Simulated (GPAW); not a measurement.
# Which band structure is which?

MgO and MgSe in one structure type (Fm3̄m), both calculated in GPAW with the PBE functional. They differ in one element alone, O and Se, which stand in one column of the periodic table. Each panel has its zero at its own valence-band top.

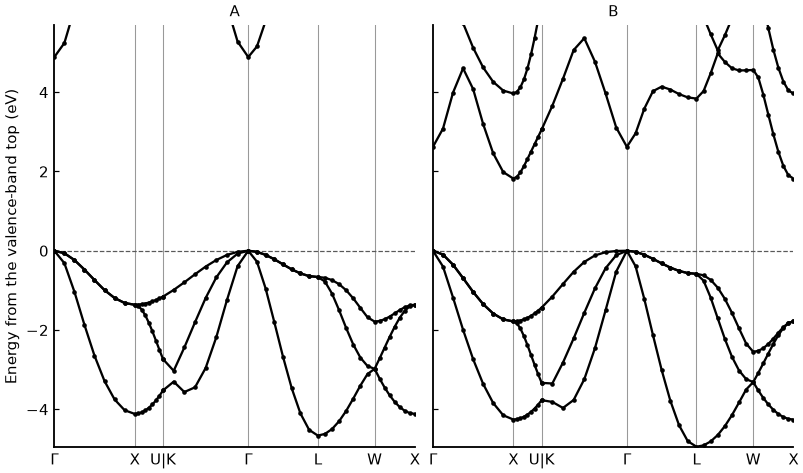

**Which panel shows which compound? The gap falls down the column in these runs.**

A is MgO and B is MgSe.

```
compound  a (Å)  gap on the path (eV)      kind  valence top  conduction bottom
     MgO   4.19                  4.89    direct            Γ                  Γ
    MgSe   5.45                  1.82  indirect            Γ                  X
```

MgO is direct and MgSe is indirect. Spin–orbit coupling is left out, which matters most for the heaviest of them.

Measured cost of this study's runs, whether or not they are used above (GPAW, PBE, 2 atoms), on shared hosts:

| run | formula | k-mesh | cutoff | hardware | wall time |
| --- | --- | --- | --- | --- | --- |
| SCF | MgO | 10×10×10 | 600 eV | 4 MPI ranks of Intel Xeon 6975P-C (Granite Rapids) | 4.5 s |
| bands | MgO | – | 600 eV | 4 MPI ranks of Intel Xeon 6975P-C (Granite Rapids) | 4 s |
| SCF | MgSe | 8×8×8 | 450 eV | 4 MPI ranks of Arm Neoverse V2 | 3.8 s |
| bands | MgSe | – | 450 eV | 4 MPI ranks of Arm Neoverse V2 | 4.2 s |

Each time is that of one step. Some steps read the files of earlier runs, which need not all be listed here.
